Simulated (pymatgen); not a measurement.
# Neutron powder lines of BaMn₂Sb₂

BaMn₂Sb₂ (space group I4/mmm, No. 139), with a = 4.530 Å and c = 12.944 Å (computed by DFT). The neutron powder pattern was calculated from the crystal structure from 10° to 80° for neutrons of 2.41 Å (kinematic theory, the nuclei alone scatter, B factors of 1.1 to 1.6 Å²). Lines under 1 % of the strongest are left out.

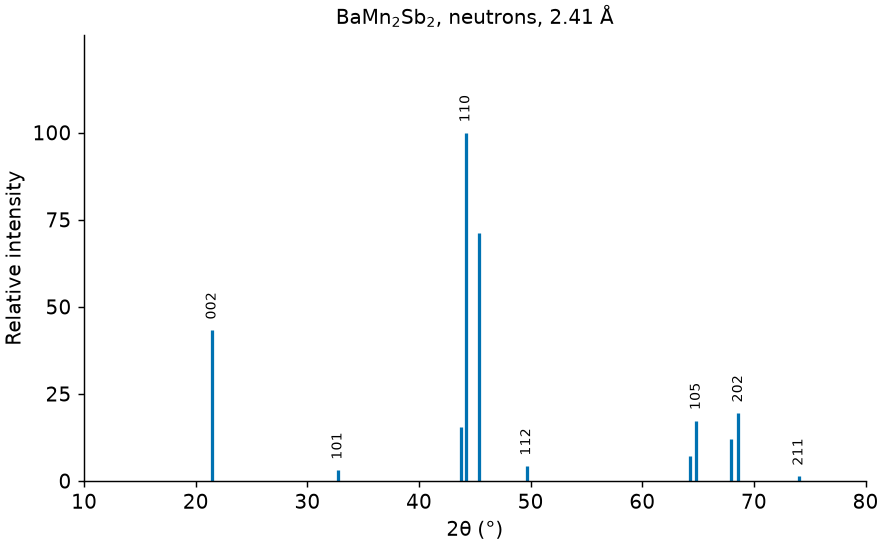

The strongest line is (110) at 2θ = 44.19°, which by Bragg's law belongs to a spacing of 3.203 Å. The next strongest, (103) at 45.37°, reaches 71 % of it. The lines (002), (004) and (006) are orders of reflection by the same planes, stacked along the long c axis. Towards low angles the pattern ends with (002) at 21.46°, from planes 6.472 Å apart.

The nine strongest lines:

| 2θ (°) | d (Å) | hkl | planes | relative intensity |
| --- | --- | --- | --- | --- |
| 21.46 | 6.472 | 002 | 2 | 43 |
| 43.73 | 3.236 | 004 | 2 | 15 |
| 44.19 | 3.203 | 110 | 4 | 100 |
| 45.37 | 3.124 | 103 | 8 | 71 |
| 49.63 | 2.871 | 112 | 8 | 4 |
| 64.28 | 2.265 | 200 | 4 | 7 |
| 64.84 | 2.248 | 105 | 8 | 17 |
| 67.91 | 2.157 | 006 | 2 | 12 |
| 68.61 | 2.138 | 202 | 8 | 20 |

Run time: 2.5 s on 1 thread of Arm Neoverse N1, shared host (pymatgen, neutron powder pattern, BaMn2Sb2).
